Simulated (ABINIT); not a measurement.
**C: density, localisation and related maps**

```
C
1.0
     2.52210    0.00000    0.00000
    -1.26105    2.18420    0.00000
     0.00000    0.00000    4.11860
C
4
Direct
  0.66667 0.33333 0.93750
  0.33333 0.66667 0.43750
  0.66667 0.33333 0.56250
  0.33333 0.66667 0.06250
```

Space group P6₃/mmc; computed pressure about 5 GPa in this cell.

Theory: Kohn-Sham DFT of a periodic cell, RPBE, PseudoDojo NC SR PBE v0.4.1 standard in ABINIT 10.8.3.

The density is the valence pseudo-density of a pseudopotential calculation; it isn't the true density close to the nuclei.

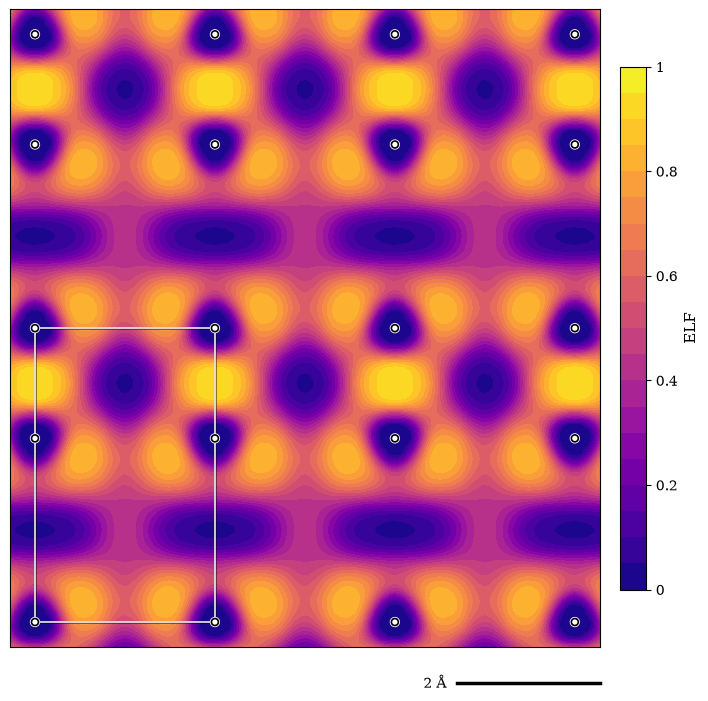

Figure 1. ELF on the (100) plane of the conventional cell. Circles mark the nuclei in the plane (C).

Interpret the plot.

Atoms in the plane: C. Atoms just off the plane (C, 0.7 Å away) can leave unmarked features too. C–C (1.54 Å): the ELF peaks at about 0.95 between the atoms; a shared electron pair.

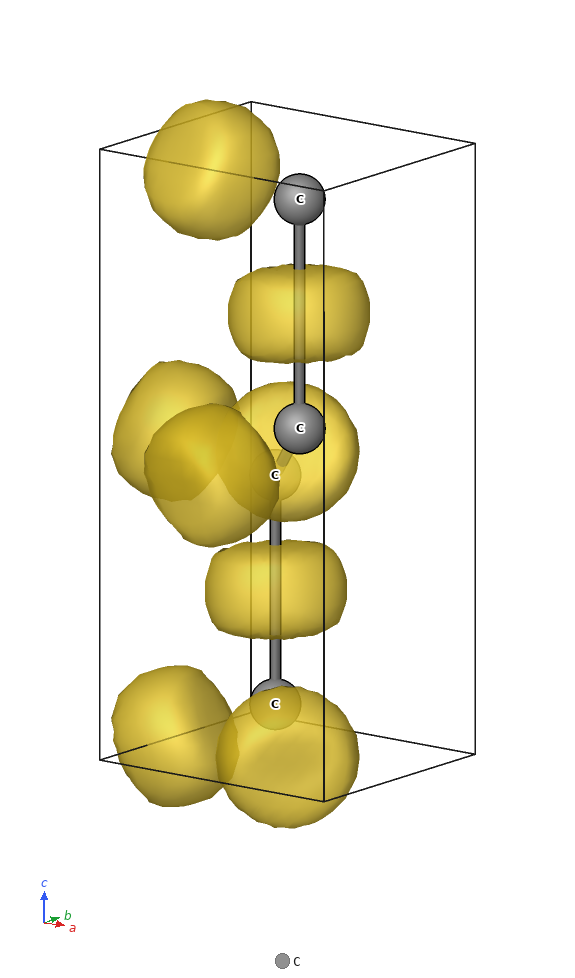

Figure 2. Isosurface of the electron localisation function at 0.75 (yellow), seen slightly off an axis. Core shells and regions of very low density are left out. Sticks mark near contacts.

Describe the localisation domains.

The ELF exceeds this value in eight regions between bonded C–C atoms (shared pairs), counted in one cell of 4 atoms. Regions shared between cells count once.

Metal or insulator at this level of theory?

It is gapped, with a Kohn–Sham gap of 3.6 eV on the k-point mesh (the band edges may lie off the mesh, which would make the gap smaller).

The RPBE band structure behind this (4 atoms in its input) took 61 s of wall time on one thread of Arm Neoverse V1. The command was `abinit run.abi > log 2>&1`. The host was shared with other jobs, which can slow a run.
